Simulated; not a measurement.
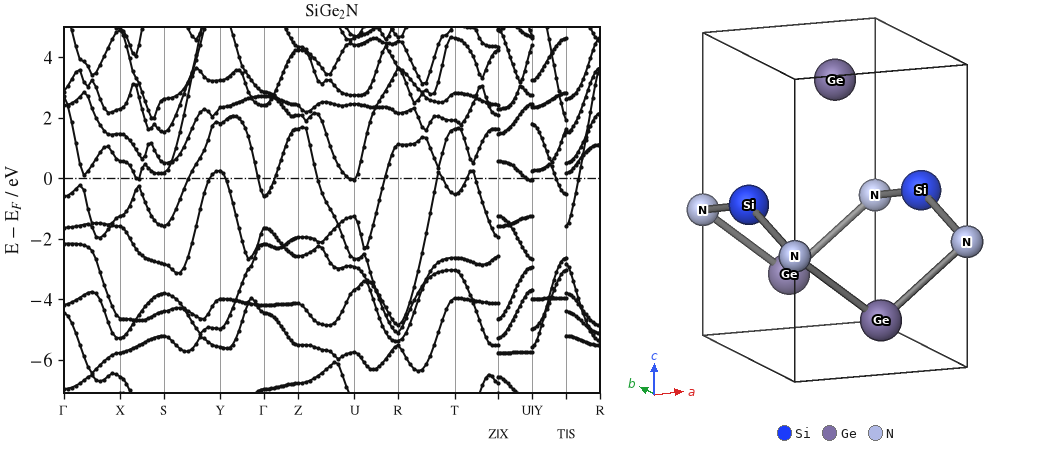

Band structure, beside the structure. Energies are counted from the Fermi level.

The input:

```
crystal:
  lattice:
    - [3.0996817883, 0.0, 0.0]
    - [0.0, 4.0390840502, 0.0]
    - [0.0, 0.0, 5.1547527942]
  atoms:
    - { symbol: Si, position: [0.0, 0.5, 0.5081995728] }
    - { symbol: Ge, position: [0.5, 0.0, 0.1793539579] }
    - { symbol: Ge, position: [0.5, 0.5, 0.8974119477] }
    - { symbol: "N", position: [0.0, 0.0, 0.4150345215] }
basis:
  ecutwfc: 420
kpoints:
  mp_grid: { grid: [16, 12, 10] }
  band_path:
    path:
      - [[0.0, 0.0, 0.0], [0.5, 0.0, 0.0], [0.5, 0.5, 0.0], [0.0, 0.5, 0.0], [0.0, 0.0, 0.0], [0.0, 0.0, 0.5], [0.5, 0.0, 0.5], [0.5, 0.5, 0.5], [0.0, 0.5, 0.5], [0.0, 0.0, 0.5]]
      - [[0.5, 0.0, 0.0], [0.5, 0.0, 0.5]]
      - [[0.0, 0.5, 0.0], [0.0, 0.5, 0.5]]
      - [[0.5, 0.5, 0.0], [0.5, 0.5, 0.5]]
    npoints: 14
hamiltonian:
  xc: pbe
scf:
  occupations: { method: gaussian, width: 0.1 }
  n_extra_bands: 10
output:
  forces: true
  stress: true
  eigenvalues: true
  populations: true
  dos: { projected: true, de: 0.02, nscf_kmesh: { grid: [20, 15, 12] } }
  bader: true
  write_density: true
  write_potential: true
  elf: true
  volumetric_format: npy
```

Command:
```bash
dft run input.yaml --threads 1 --pin off --max-ram 2560MiB --backend cpu --events-out ev --progress --plain --runs-dir out
```

Question: Metal, semiconductor or insulator?

Answer: A metal: bands cross the Fermi level along this path.

Question: Which levels at Γ lie nearest to the Fermi level?

Answer: At Γ the nearest levels lie 0.61 eV below and 2.40 eV above the Fermi level.

The structure is an invented one, so it need not be a known or stable phase. The electron count is odd and the run has no spin polarisation, so a magnetic state may lie lower.

Time and hardware: the PBE single point behind this (4 atoms in its input) took 2.4 min of wall time on one thread of Intel Xeon 6975P-C (Granite Rapids), with a peak memory of 0.98 GiB. The host was shared with other jobs. The program was a development build.
